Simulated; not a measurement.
# How NaH expands on heating

NaH (space group Fm3̄m, No. 225), a = 4.690 Å. Computed with LDA phonons from the program in the quasi-harmonic approximation.

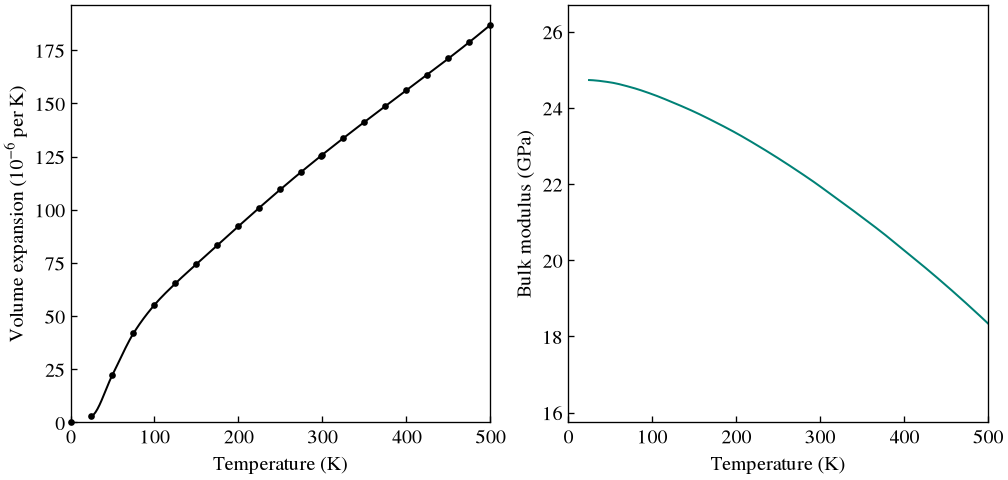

At 300 K the volume grows by 125.9 × 10⁻⁶ per kelvin, which is 42.0 × 10⁻⁶ for a length. The bulk modulus falls from 24.7 GPa near 0 K to 18.3 GPa at 500 K. These are quasi-harmonic values: phonons at several volumes, no other anharmonic effects.

Run time: 5.1 min on 2 threads of Arm Neoverse V2, shared host (DFPT phonons and thermal expansion, LDA, NaH, 2 atoms, k-mesh 8×8×8, cutoff 487.2 eV, q-mesh 4×4×4).
